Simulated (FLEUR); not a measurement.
**Energy of I along an even scaling of the cell**

System: I (Fmmm, 1 atom in the cell).
Method: Kohn-Sham DFT of a periodic cell, r2SCAN, all-electron, no spin polarisation (FLEUR MaX-R8.1 (later development tree)).

The 5 runs differ only in the geometry, by an even scaling of the cell at fixed fractional positions. The structure derives from a Materials Project entry.

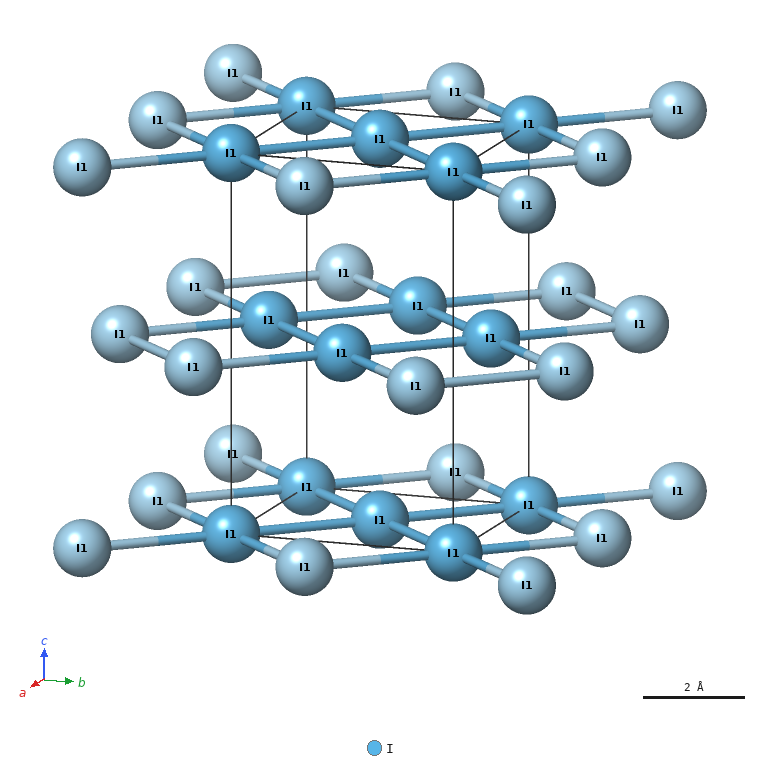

Figure 1. The structure of run 3 (ball-and-stick view of the cell 4 times as large as that of the calculation, set on its symmetry axes, seen slightly off an axis; neighbours outside the cell are drawn fainter; atoms are numbered from 1 in the order of the input).

## Input of run 3
```
<?xml version="1.0" encoding="UTF-8" standalone="no"?>
<fleurInput fleurInputVersion="0.39">
   <comment>
      I                                                                                                   
   </comment>
   <calculationSetup>
      <cutoffs Kmax="4.1" Gmax="12.7" GmaxXC="12.7" numbands="0"/>
      <scfLoop itmax="60" minDistance="0.00001" maxIterBroyd="15" imix="Anderson" alpha="0.05" precondParam="0.0" spinf="2.0" sdNocoIR="T"/>
      <coreElectrons ctail="F" frcor="F" kcrel="0" coretail_lmax="0"/>
      <xcFunctional name="LibXC" relativisticCorrections="F">
         <LibXCName exchange="mgga_x_r2scan" correlation="mgga_c_r2scan"/>
         <AuxGGA exchange="117" correlation="130"/>
      </xcFunctional>
      <magnetism jspins="1"/>
      <soc l_soc="F" theta="0.0" phi="0.0" spav="F"/>
      <expertModes spex="0" secvar="F"/>
      <geometryOptimization l_f="F" forcealpha="1.0" forcemix="BFGS" epsdisp="0.00001" epsforce="0.00001"/>
      <ldaU l_linMix="F" mixParam="0.05" spinf="1.0"/>
   </calculationSetup>
   <cell>
      <bzIntegration valenceElectrons="23.0" mode="hist" fermiSmearingEnergy="0.00183747">
         <kPointListSelection listName="default-1"/>
         <!-- k-points included here -->
         <xi:include xmlns:xi="http://www.w3.org/2001/XInclude" href="kpts.xml"> </xi:include>
      </bzIntegration>
      <!-- symmetry operations included here -->
      <xi:include xmlns:xi="http://www.w3.org/2001/XInclude" href="sym.xml"> </xi:include>
      <bulkLattice scale="1.0">
         <bravaisMatrix>
            <row-1>    0.0000000000000000     4.4703369571244878     7.3885270412058022</row-1>
            <row-2>    4.1427435299589099     0.0000000000000000     7.3885270412058022</row-2>
            <row-3>    4.1427435299589099     4.4703369571244878     0.0000000000000000</row-3>
         </bravaisMatrix>
      </bulkLattice>
   </cell>
   <atomSpecies>
      <species name="Iodine (I)" element="I" atomicNumber="53">
         <mtSphere radius="2.66" gridPoints="879" logIncrement="0.015"/>
         <atomicCutoffs lmax="11" lnonsphr="8"/>
         <electronConfig flipSpins="F">
            <coreConfig>(1s1/2) (2s1/2) (2p1/2) (2p3/2) (3s1/2) (3p1/2) (3p3/2) (4s1/2) (3d3/2) (3d5/2)</coreConfig>
            <valenceConfig>(4p1/2) (4p3/2) (5s1/2) (4d3/2) (4d5/2) (5p1/2) (5p3/2)</valenceConfig>
            <stateOccupation state="(5p1/2)" spinUp="0.833333" spinDown="0.833333"/>
            <stateOccupation state="(5p3/2)" spinUp="1.666667" spinDown="1.666667"/>
         </electronConfig>
         <energyParameters s="5" p="5" d="5" f="4"/>
         <lo type="SCLO" l="1" n="4" eDeriv="0"/>
         <lo type="SCLO" l="1" n="4" eDeriv="1"/>
         <lo type="SCLO" l="2" n="4" eDeriv="0"/>
         <lo type="SCLO" l="2" n="4" eDeriv="1"/>
         <lo type="SCLO" l="0" n="5" eDeriv="2"/>
         <lo type="SCLO" l="3" n="4" eDeriv="2"/>
      </species>
   </atomSpecies>
   <atomGroups>
      <atomGroup species="Iodine (I)">
         <relPos label="                   1">.0000000000 .0000000000 .0000000000</relPos>
         <force calculate="T" relaxXYZ="TTT"/>
      </atomGroup>
   </atomGroups>
   <output dos="F" band="F" slice="F">
      <checks vchk="F" cdinf="F"/>
      <bandDOS minEnergy="-.5*Htr" maxEnergy="0.5*Htr" sigma="0.015" storeEVData="T"/>
      <vacuumDOS vacdos="F" integ="F" star="F" nstars="0" locx1="0.0" locy1="0.0" locx2="0.0" locy2="0.0" nstm="0" tworkf="0.0"/>
      <unfoldingBand unfoldBand="F" supercellX="1" supercellY="1" supercellZ="1"/>
      <plotting iplot="0" polar="F">
         <plot TwoD="T" vec1="  1.0  0.0  0.0" vec2="  0.0  1.0  0.0" vec3="  0.0  0.0  1.0" zero="  0.0  0.0  0.0" file="plot"/>
      </plotting>
      <chargeDensitySlicing numkpt="0" minEigenval="0.0" maxEigenval="0.0" nnne="0" pallst="F"/>
      <specialOutput eonly="F"/>
      <moessbauerParams electricFieldGradient="T" isomerShift="T" coreHyperfine="T" valenceHyperfine="T"/>
      <magneticCircularDichroism mcd="F" energyLo="-10.0" energyUp="0.0"/>
   </output>
  <!-- We include the file relax.xml here to enable relaxations (see documentation) -->
  <xi:include xmlns:xi="http://www.w3.org/2001/XInclude" href="relax.xml"> <xi:fallback/> </xi:include>
</fleurInput>
```

Lattice vectors (Å) and fractional positions of run 3:
```
   0.000000    2.365600    3.909840
   2.192245    0.000000    3.909840
   2.192245    2.365600    0.000000
I   0.000000  0.000000  0.000000
```

Run 2 has the same physical settings and fractional positions; its lattice vectors (Å) are:
```
   0.000000    2.333629    3.856998
   2.162617    0.000000    3.856998
   2.162617    2.333629    0.000000
```

## Results, with one run withheld

```csv
run,volume per atom (Å³),"free energy per atom, from the lowest run given (meV)"
1,38.120,14.18
2,38.931,?
3,40.553,0.00
4,42.175,4.90
5,42.986,10.72
```

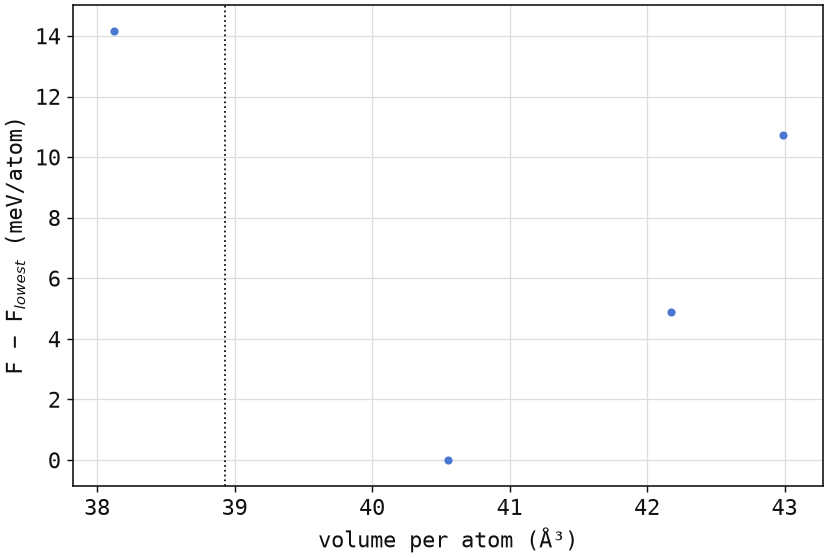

Figure 2. Free energy per atom of the runs given; the dotted line marks run 2.

What should run 2 give?

A quadratic polynomial in V^(−2/3) (the Birch–Murnaghan form), fitted to the 4 runs given, misses them by at most 0.05 meV per atom. With x = V^(−2/3) − 0.08426 Å⁻², it reads F = 0.18944 − 846.55 x + 1.0725e+06 x² (meV per atom). At run 2 it gives 6.21 meV per atom, and the run itself gives 6.17. The fit has its minimum at 40.600 Å³ per atom, where V d²F/dV² gives 27 GPa. Cell shape and fractional positions are held, so this is the stiffness under even scaling; the relaxed bulk modulus wasn't computed and can be far lower in a crystal of layers, chains or molecules like this one.

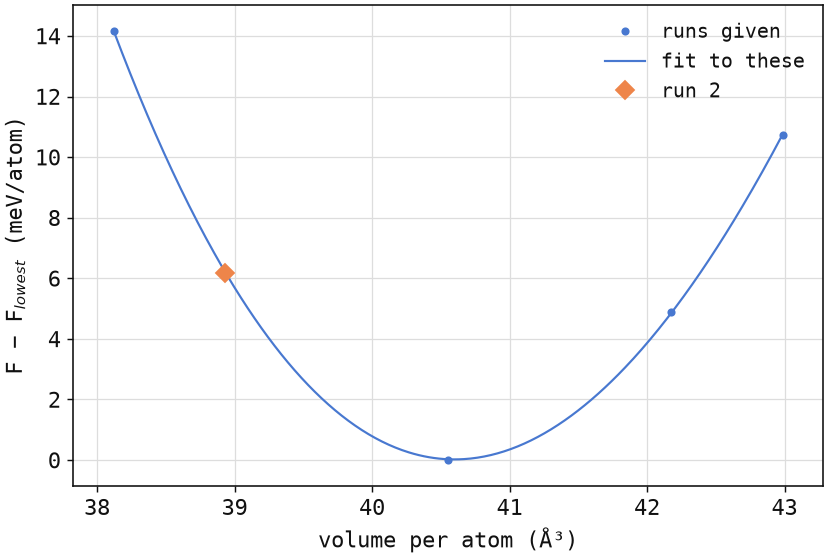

Figure 3. The fit and the withheld run.

## End of the output (run 2)
```
[...]
The functional 'Perdew, Burke & Ernzerhof' is a correlation functional, it belongs to the 'GGA' family and is defined in the reference(s):
[1] J. P. Perdew, K. Burke, and M. Ernzerhof.,  Phys. Rev. Lett. 77, 3865 (1996)
[2] J. P. Perdew, K. Burke, and M. Ernzerhof.,  Phys. Rev. Lett. 78, 1396 (1997)
 Using same functional for VXC and EXC

 Iteration:    12   Distance:       0.00055078 me/bohr^3
The functional 'Hammer, Hansen, and Norskov' is an exchange functional, it belongs to the 'GGA' family and is defined in the reference(s):
[1] B. Hammer, L. B. Hansen, and J. K. Nørskov.,  Phys. Rev. B 59, 7413 (1999)
The functional 'Perdew, Burke & Ernzerhof' is a correlation functional, it belongs to the 'GGA' family and is defined in the reference(s):
[1] J. P. Perdew, K. Burke, and M. Ernzerhof.,  Phys. Rev. Lett. 77, 3865 (1996)
[2] J. P. Perdew, K. Burke, and M. Ernzerhof.,  Phys. Rev. Lett. 78, 1396 (1997)
 Using same functional for VXC and EXC

 Iteration:    13   Distance:       0.00004803 me/bohr^3
The functional 'Hammer, Hansen, and Norskov' is an exchange functional, it belongs to the 'GGA' family and is defined in the reference(s):
[1] B. Hammer, L. B. Hansen, and J. K. Nørskov.,  Phys. Rev. B 59, 7413 (1999)
The functional 'Perdew, Burke & Ernzerhof' is a correlation functional, it belongs to the 'GGA' family and is defined in the reference(s):
[1] J. P. Perdew, K. Burke, and M. Ernzerhof.,  Phys. Rev. Lett. 77, 3865 (1996)
[2] J. P. Perdew, K. Burke, and M. Ernzerhof.,  Phys. Rev. Lett. 78, 1396 (1997)
 Using same functional for VXC and EXC

 Iteration:    14   Distance:       0.00004416 me/bohr^3
The functional 'Hammer, Hansen, and Norskov' is an exchange functional, it belongs to the 'GGA' family and is defined in the reference(s):
[1] B. Hammer, L. B. Hansen, and J. K. Nørskov.,  Phys. Rev. B 59, 7413 (1999)
The functional 'Perdew, Burke & Ernzerhof' is a correlation functional, it belongs to the 'GGA' family and is defined in the reference(s):
[1] J. P. Perdew, K. Burke, and M. Ernzerhof.,  Phys. Rev. Lett. 77, 3865 (1996)
[2] J. P. Perdew, K. Burke, and M. Ernzerhof.,  Phys. Rev. Lett. 78, 1396 (1997)
 Using same functional for VXC and EXC

 Iteration:    15   Distance:       0.00000762 me/bohr^3

 ********************************************************************
 Run finished successfully
 Stop message:
   all done
 ********************************************************************
```

Notes: The cell holds an odd number of electrons but the run has no spin polarisation, so it comes out as a metal.

Wall-clock times: r2SCAN equation of state (4 runs), 64 to 74 s each; r2SCAN band structure, 82 s. They ran on one thread of Arm Neoverse V2. Launch command of the longest: `inpgen -f crystal.txt -profile fastHighL; fleur_MPI; fleur_MPI (bands)`. This isn't a like-for-like benchmark. The hosts were shared with other jobs.
